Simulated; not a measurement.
# Monte Carlo simulation of the spins in RbVF₃

RbVF₃ in the cubic space group Pm3̄m; a = 4.182 Å. Classical Heisenberg spins (768 of them), simulated by Monte Carlo with exchange couplings computed with PBEsol with a Hubbard term (U − J = 3.2 eV on V, a chosen value on which the result depends).

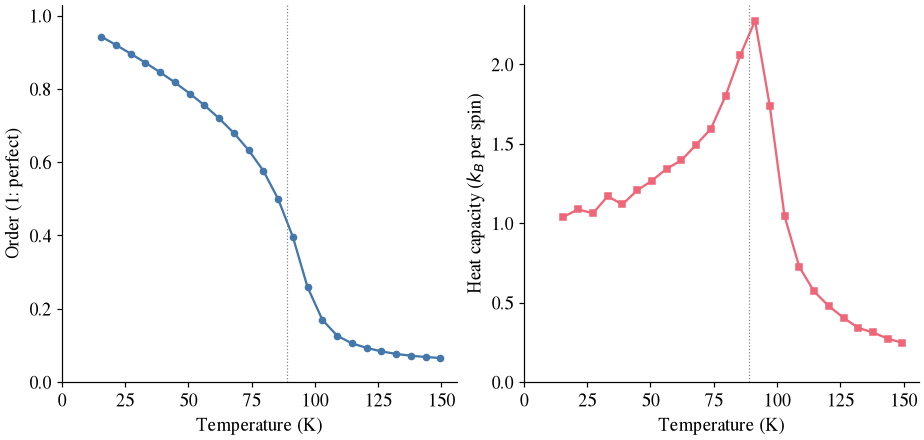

The heat capacity peaks near 89 K, where the antiferromagnetic order breaks down; the grid of temperatures makes this uncertain by some 6 K. Mean-field theory with the same couplings puts the transition at 130 K, about 50 % higher, because it leaves out the fluctuations of neighbouring spins. Couplings and temperature belong to the order that was computed; the real material may order differently. Above the peak a little order remains because the simulated piece of crystal is finite, and the scatter of the points is statistical. Towards low temperature the heat capacity tends to one k_B per spin, not to zero: the spins are classical vectors.

Run time: 3.7 min on 4 threads of Arm Neoverse V2, shared host (SCF, exchange couplings and bands, from a saved state, PBEsol+U, spin-polarised, RbVF3, 10 atoms, k-mesh 4×8×8, cutoff 420 eV). The earlier runs whose files it reads are not counted.
